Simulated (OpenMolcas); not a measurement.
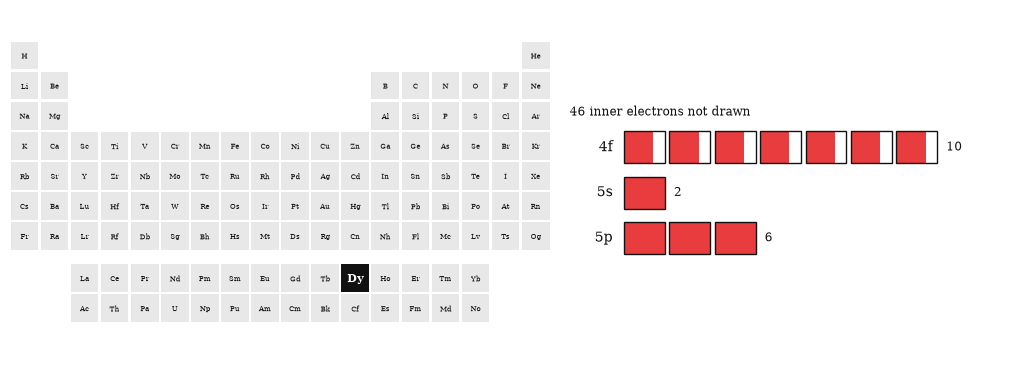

Left, the place of dysprosium in the periodic table; right, the outer shells of the leading configuration of the lowest level: a box for each of the 2l + 1 orbitals, shaded by the share of the shell that is filled, with the electron count at the right.

## Multiconfigurational calculation: Dy²⁺ (part 1 of 2)

- system: Dy²⁺, among 8 point charges of −0.5 e at 2.76 Å, cube (Oh), whose field is part of the energies.
- method: state-averaged CASSCF, active space 10 electrons in the shell 4f, basis ANO-RCC-VDZP, DKH2 scalar Hamiltonian, spin-orbit coupling by RASSI with atomic mean-field integrals (OpenMolcas)

### Input file
```
&GATEWAY
Coord
1

Dy 0.0 0.0 0.0
Basis=ANO-RCC-VDZP
Group=XYZ
NoMove
AngMom=0.0 0.0 0.0
AMFI
XField
4 Angstrom 0
1.593487 1.593487 1.593487 -0.500000
1.593487 1.593487 -1.593487 -0.500000
1.593487 -1.593487 1.593487 -0.500000
1.593487 -1.593487 -1.593487 -0.500000
&SEWARD
&RASSCF
FileOrb=start.orb
Symmetry=1
Spin=5
nActEl=10 0 0
Inactive=15 12
Ras2=0 7
CIRoot=35 35 1
SDav=35
CIMx=300
Iter=120 100
PrWF=0.3
OrbListing=Nothing
MaxOrb=0
>>> COPY $Project.JobIph JOB001
&RASSCF
FileOrb=start.orb
Symmetry=1
Spin=3
nActEl=10 0 0
Inactive=15 12
Ras2=0 7
CIRoot=162 162 1
SDav=210
CIMx=300
Iter=120 100
PrWF=0.3
OrbListing=Nothing
MaxOrb=0
CIOnly
>>> COPY $Project.JobIph JOB002
&RASSCF
FileOrb=start.orb
Symmetry=1
Spin=1
nActEl=10 0 0
Inactive=15 12
Ras2=0 7
CIRoot=162 162 1
SDav=196
CIMx=300
Iter=120 100
PrWF=0.3
OrbListing=Nothing
MaxOrb=0
CIOnly
>>> COPY $Project.JobIph JOB003
&RASSI
NrOfJobIphs=3 32 106 31
1 2 3 4 5 6 7 8 9 10 11 12 13 14 15 16 17 18 19 20 21 22 23 24 25 26 27
28 29 30 31 32
1 2 3 4 5 6 7 8 9 10 11 12 13 14 15 16 17 18 19 20 21 22 23 24 25 26 27
28 29 30 31 32 33 34 35 36 37 38 39 40 41 42 43 44 45 46 47 48 49 50 51
52 53 54 55 56 57 58 59 60 61 62 63 64 65 66 67 68 69 70 71 72 73 74 75
76 77 78 79 80 81 82 83 84 85 86 87 88 89 90 91 92 93 94 95 96 97 98 99
100 101 102 103 104 105 106
1 2 3 4 5 6 7 8 9 10 11 12 13 14 15 16 17 18 19 20 21 22 23 24 25 26 27
28 29 30 31
IphNames
JOB001
JOB002
JOB003
EJob
SpinOrbit
DIPRint=1.0
SOCoupling=1000.0
Subsets=2
Property=9
'ANGMOM' 1 'ANGMOM' 2 'ANGMOM' 3 'MLTPL  1' 1 'MLTPL  1' 2 'MLTPL  1' 3
'AMFI' 1 'AMFI' 2 'AMFI' 3
SOProperty=3
'ANGMOM' 1 'ANGMOM' 2 'ANGMOM' 3
```

The file start.orb holds starting orbitals from an earlier step. A driver script formed the levels outside the program, from RASSI's spin-orbit matrix and the active-space energies, averaged over the components of each term or state.

Launched with:
```bash
OMP_NUM_THREADS=1 MOLCAS_MEM=2252 MOLCAS_PROJECT=a pymolcas a.inp > a.log  # once for each step of the input, in one work folder
```

### The program's output (extracts)
```
--- SEWARD ---
Basis set label: DY.ANO-RCC...7S6P4D2F1G.

      Electronic valence basis set:
      ------------------
      Associated Effective Charge  66.000000 au
      Associated Actual Charge     66.000000 au
      Nuclear Model: Point charge

      Shell  nPrim  nBasis  Cartesian Spherical Contaminant
         s      25       7        X
         p      22       6        X
         d      15       4                 X
         f      11       2                 X
         g       4       1                 X
                  Relativistic Douglas-Kroll-Hess integrals:
                    - DKH order of Hamiltonian: 2
                    - DKH order of Properties : 0
                  Atomic mean-field integrals
--- RASSCF ---
Wave function specifications:
      -----------------------------

      Number of closed shell electrons          54
      Number of electrons in active shells      10
      Max number of holes in RAS1 space          0
      Max nr of electrons in RAS3 space          0
      Number of inactive orbitals               27
      Number of active orbitals                  7
      Number of secondary orbitals              34
      Spin quantum number                      2.0
      State symmetry                             1
Orbital specifications:
      -----------------------

      Symmetry species                           1   2
                                                ag  au
      Frozen orbitals                            0   0
      Inactive orbitals                         15  12
      Active orbitals                            0   7
      RAS1 orbitals                              0   0
      RAS2 orbitals                              0   7
      RAS3 orbitals                              0   0
      Secondary orbitals                        21  13
      Deleted orbitals                           0   0
      Number of basis functions                 36  32
      Number of CSFs                            35
      Number of root(s) required                35
      Iter CI   SX   CI       RASSCF       Energy    max ROT     max BLB   max BLB  Level Ln srch  Step   QN
          iter iter root      energy       change     param      element    value   shift minimum  type update
 Nr of preliminary CI iterations:   1
      Total energies have been shifted. Add               -12000.00 au
        1   1    8    0  -147.21612187    0.00E+00  -3.03E-02   16  29 2 -1.10E-01*  0.00   0.00    SX    NO
        2   1    8    0  -147.21083582    5.29E-03* -3.60E-02   14  27 2  1.37E-01*  0.00   0.00    SX    NO
        3   1    8    0  -147.19943108    1.14E-02* -4.51E-02   16  29 2 -1.68E-01*  0.06   0.00    SX    NO
        4   1    8    0  -147.18177626    1.77E-02* -5.45E-02   16  29 2  2.14E-01*  0.00   0.00    SX    NO
        5   1    9    0  -147.16125137    2.05E-02* -3.55E-02   16  29 2 -2.46E-01*  0.13   0.45    SX   YES
        6   1    8    0  -147.22907693   -6.78E-02*  6.26E-03   14  27 2  4.93E-02*  0.00   0.84    QN   YES
        7   1    7    0  -147.23175385   -2.68E-03*  5.08E-04   16  29 2 -3.42E-03*  0.00   0.94    QN   YES
        8   1    7    0  -147.23176973   -1.59E-05* -3.61E-05   10  18 1  1.15E-04*  0.00   1.00    QN   YES
        9   1    6    0  -147.23176975   -2.47E-08* -4.72E-06    9  25 2 -1.31E-05   0.00   1.09    QN   YES
       10   1    4    0  -147.23176975   -3.04E-10  -1.16E-06   13  26 1  1.33E-06   0.00   0.96    QN   YES
      Convergence after 10 iterations
       11   1    4    0  -147.23176975   -9.09E-12  -1.16E-06   12  20 1 -1.90E-07   0.00   0.96    QN   YES
      Natural orbitals and occupation numbers for root  1
      sym 2:   1.496487   1.206242   1.434766   1.496487   1.434766   1.434766   1.496487
      Natural orbitals and occupation numbers for root  2
      sym 2:   1.522525   1.428562   1.817597   1.061316   1.616790   1.374387   1.178824
      Natural orbitals and occupation numbers for root  3
      sym 2:   1.780629   1.009433   1.217235   1.716844   1.571786   1.280180   1.423892
::    RASSCF root number  1 Total energy: -12147.30665066
::    RASSCF root number  2 Total energy: -12147.30662086
::    RASSCF root number  3 Total energy: -12147.30662086
::    RASSCF root number  4 Total energy: -12147.30662086
::    RASSCF root number  5 Total energy: -12147.30659674
::    RASSCF root number  6 Total energy: -12147.30659674
::    RASSCF root number  7 Total energy: -12147.30659674
::    RASSCF root number  8 Total energy: -12147.30658277
::    RASSCF root number  9 Total energy: -12147.30641671
::    RASSCF root number 10 Total energy: -12147.30641671
::    RASSCF root number 11 Total energy: -12147.30641671
::    RASSCF root number 12 Total energy: -12147.30641126
::    RASSCF root number 13 Total energy: -12147.30641126
::    RASSCF root number 14 Total energy: -12147.23195192
::    RASSCF root number 15 Total energy: -12147.23177236
::    RASSCF root number 16 Total energy: -12147.23177236
::    RASSCF root number 17 Total energy: -12147.23177236
::    RASSCF root number 18 Total energy: -12147.23177083
::    RASSCF root number 19 Total energy: -12147.23170746
::    RASSCF root number 20 Total energy: -12147.23170746
::    RASSCF root number 21 Total energy: -12147.23170746
::    RASSCF root number 22 Total energy: -12147.18923277
::    RASSCF root number 23 Total energy: -12147.18917513
::    RASSCF root number 24 Total energy: -12147.18917513
::    RASSCF root number 25 Total energy: -12147.18917513
::    RASSCF root number 26 Total energy: -12147.18913447
::    RASSCF root number 27 Total energy: -12147.18913447
::    RASSCF root number 28 Total energy: -12147.18879576
::    RASSCF root number 29 Total energy: -12147.18879576
::    RASSCF root number 30 Total energy: -12147.18879576
--- RASSCF ---
Wave function specifications:
      -----------------------------

      Number of closed shell electrons          54
      Number of electrons in active shells      10
      Max number of holes in RAS1 space          0
      Max nr of electrons in RAS3 space          0
      Number of inactive orbitals               27
      Number of active orbitals                  7
      Number of secondary orbitals              34
      Spin quantum number                      1.0
      State symmetry                             1
Orbital specifications:
      -----------------------

      Symmetry species                           1   2
                                                ag  au
      Frozen orbitals                            0   0
      Inactive orbitals                         15  12
      Active orbitals                            0   7
      RAS1 orbitals                              0   0
      RAS2 orbitals                              0   7
      RAS3 orbitals                              0   0
      Secondary orbitals                        21  13
      Deleted orbitals                           0   0
      Number of basis functions                 36  32
      Number of CSFs                           210
      Number of root(s) required               162
      Iter CI   SX   CI       RASSCF       Energy    max ROT     max BLB   max BLB  Level Ln srch  Step   QN
          iter iter root      energy       change     param      element    value   shift minimum  type update
 Nr of preliminary CI iterations:   1
        1   1    0    0-12147.13056461    0.00E+00   0.00E+00   13  26 2 -9.75E-03*  0.00   0.00    SX    NO
      Natural orbitals and occupation numbers for root  1
      sym 2:   1.440917   1.424709   1.434651   1.440255   1.420429   1.434716   1.404323
      Natural orbitals and occupation numbers for root  2
      sym 2:   1.404298   1.424641   1.420260   1.440251   1.434809   1.434751   1.440988
      Natural orbitals and occupation numbers for root  3
      sym 2:   1.440252   1.424663   1.440964   1.404306   1.434805   1.420323   1.434688
::    RASSCF root number  1 Total energy: -12147.21788104
::    RASSCF root number  2 Total energy: -12147.21788104
::    RASSCF root number  3 Total energy: -12147.21788104
::    RASSCF root number  4 Total energy: -12147.21787587
::    RASSCF root number  5 Total energy: -12147.21787587
::    RASSCF root number  6 Total energy: -12147.21787136
::    RASSCF root number  7 Total energy: -12147.21787136
::    RASSCF root number  8 Total energy: -12147.21787136
::    RASSCF root number  9 Total energy: -12147.21784754
::    RASSCF root number 10 Total energy: -12147.21783938
::    RASSCF root number 11 Total energy: -12147.21783938
::    RASSCF root number 12 Total energy: -12147.21783938
::    RASSCF root number 13 Total energy: -12147.21783473
::    RASSCF root number 14 Total energy: -12147.21783473
::    RASSCF root number 15 Total energy: -12147.21783473
::    RASSCF root number 16 Total energy: -12147.19317550
::    RASSCF root number 17 Total energy: -12147.19317550
::    RASSCF root number 18 Total energy: -12147.19317550
::    RASSCF root number 19 Total energy: -12147.19315110
::    RASSCF root number 20 Total energy: -12147.19315110
::    RASSCF root number 21 Total energy: -12147.19307182
::    RASSCF root number 22 Total energy: -12147.19307182
::    RASSCF root number 23 Total energy: -12147.19307182
::    RASSCF root number 24 Total energy: -12147.19299746
::    RASSCF root number 25 Total energy: -12147.19299746
::    RASSCF root number 26 Total energy: -12147.19299746
::    RASSCF root number 27 Total energy: -12147.18364877
::    RASSCF root number 28 Total energy: -12147.18364877
::    RASSCF root number 29 Total energy: -12147.18361806
::    RASSCF root number 30 Total energy: -12147.18361806
--- RASSCF ---
Wave function specifications:
      -----------------------------

      Number of closed shell electrons          54
      Number of electrons in active shells      10
      Max number of holes in RAS1 space          0
      Max nr of electrons in RAS3 space          0
      Number of inactive orbitals               27
      Number of active orbitals                  7
      Number of secondary orbitals              34
      Spin quantum number                      0.0
      State symmetry                             1
Orbital specifications:
      -----------------------

      Symmetry species                           1   2
                                                ag  au
      Frozen orbitals                            0   0
      Inactive orbitals                         15  12
      Active orbitals                            0   7
      RAS1 orbitals                              0   0
      RAS2 orbitals                              0   7
      RAS3 orbitals                              0   0
      Secondary orbitals                        21  13
      Deleted orbitals                           0   0
      Number of basis functions                 36  32
      Number of CSFs                           196
      Number of root(s) required               162
      Iter CI   SX   CI       RASSCF       Energy    max ROT     max BLB   max BLB  Level Ln srch  Step   QN
          iter iter root      energy       change     param      element    value   shift minimum  type update
 Nr of preliminary CI iterations:   1
        1   1    0    0-12147.05541460    0.00E+00   0.00E+00   13  26 2 -1.68E-02*  0.00   0.00    SX    NO
      Natural orbitals and occupation numbers for root  1
      sym 2:   1.332084   1.105692   1.739024   1.267771   1.656576   1.632785   1.266068
      Natural orbitals and occupation numbers for root  2
      sym 2:   1.267775   1.105692   1.739037   1.332082   1.656567   1.632779   1.266068
      Natural orbitals and occupation numbers for root  3
      sym 2:   1.263153   1.105797   1.659336   1.263157   1.713527   1.659385   1.335645
::    RASSCF root number  1 Total energy: -12147.16365651
::    RASSCF root number  2 Total energy: -12147.16365651
::    RASSCF root number  3 Total energy: -12147.16365651
::    RASSCF root number  4 Total energy: -12147.16364600
::    RASSCF root number  5 Total energy: -12147.16364133
::    RASSCF root number  6 Total energy: -12147.16364133
::    RASSCF root number  7 Total energy: -12147.16364133
::    RASSCF root number  8 Total energy: -12147.16363715
::    RASSCF root number  9 Total energy: -12147.16363715
::    RASSCF root number 10 Total energy: -12147.16356024
::    RASSCF root number 11 Total energy: -12147.16356024
::    RASSCF root number 12 Total energy: -12147.16356024
::    RASSCF root number 13 Total energy: -12147.16354872
::    RASSCF root number 14 Total energy: -12147.16354872
::    RASSCF root number 15 Total energy: -12147.16354872
::    RASSCF root number 16 Total energy: -12147.16354832
::    RASSCF root number 17 Total energy: -12147.16354832
::    RASSCF root number 18 Total energy: -12147.14751241
::    RASSCF root number 19 Total energy: -12147.14751241
::    RASSCF root number 20 Total energy: -12147.14729765
::    RASSCF root number 21 Total energy: -12147.14729765
::    RASSCF root number 22 Total energy: -12147.14729765
::    RASSCF root number 23 Total energy: -12147.13513179
::    RASSCF root number 24 Total energy: -12147.13513179
::    RASSCF root number 25 Total energy: -12147.13513179
::    RASSCF root number 26 Total energy: -12147.13487352
::    RASSCF root number 27 Total energy: -12147.13487352
::    RASSCF root number 28 Total energy: -12147.13481897
::    RASSCF root number 29 Total energy: -12147.13481897
::    RASSCF root number 30 Total energy: -12147.13481897
```

(Continued in part 2.) Outcome of the run: converged.

The OpenMolcas run behind this took 64 s of wall time on one thread of Arm Neoverse V2. The host was shared with other jobs, which can slow a run.
